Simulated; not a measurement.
# ε₂ of SrBi₂O₆ by r²SCAN, LDA and PBE

SrBi₂O₆ (space group P3̄1m, No. 162), a = 5.541 Å and c = 5.340 Å. The same cell was run with r²SCAN, LDA and PBE on 6 × 6 × 4 k-points, from independent transitions between the bands. The plot shows ε₂ for a field along the optic axis.

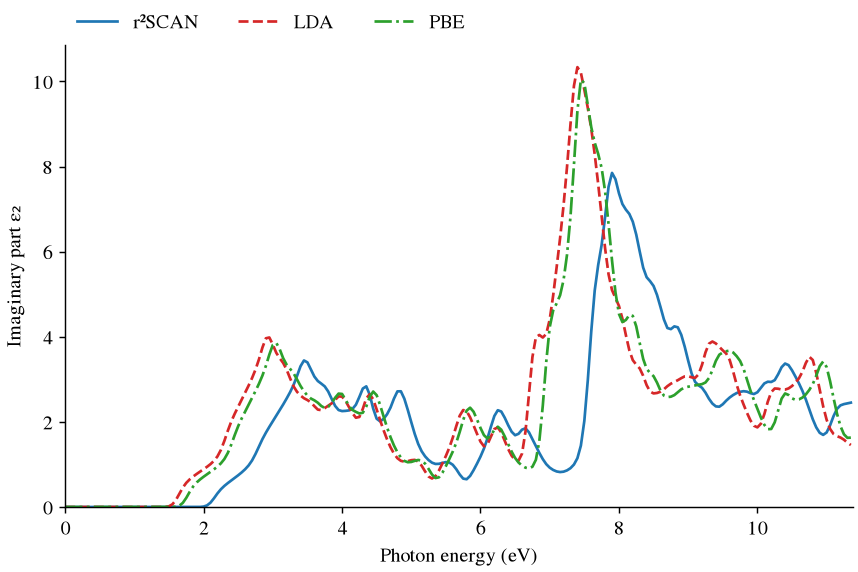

| functional | smallest vertical gap (eV) | ε∞, field along the optic axis | one peak of ε₂ (eV) |
| --- | --- | --- | --- |
| r²SCAN | 2.04 | 4.37 | 7.9 |
| LDA | 1.57 | 5.02 | 7.4 |
| PBE | 1.69 | 4.83 | 7.5 |

r²SCAN opens the widest vertical gap, 2.04 eV, 0.47 eV more than LDA, and has the lowest ε∞. Small bumps can be left over from the k-mesh. Excitons are missing, so measured absorption is stronger near its onset. Local fields are left out. With r²SCAN the smallest gap of all, 1.84 eV on the mesh, is indirect; the weak absorption that sets in there needs phonons and is missing here. These functionals as a rule give too small a gap, while the missing spin–orbit coupling, sizeable for Bi, as a rule widens it.

Unless a measurement is named, the values are calculated.

Wall times of the underlying runs (SCF and optical response, SrBi2O6, 9 atoms, k-mesh 5×5×4, dense mesh 6×6×4), all on 4 threads of Intel Xeon Platinum 8488C (Sapphire Rapids), shared host:

| level | cutoff | wall time |
| --- | --- | --- |
| PBE | 420 eV | 88 s |
| LDA | 420 eV | 81 s |
| r2SCAN | 500 eV | 97 s |
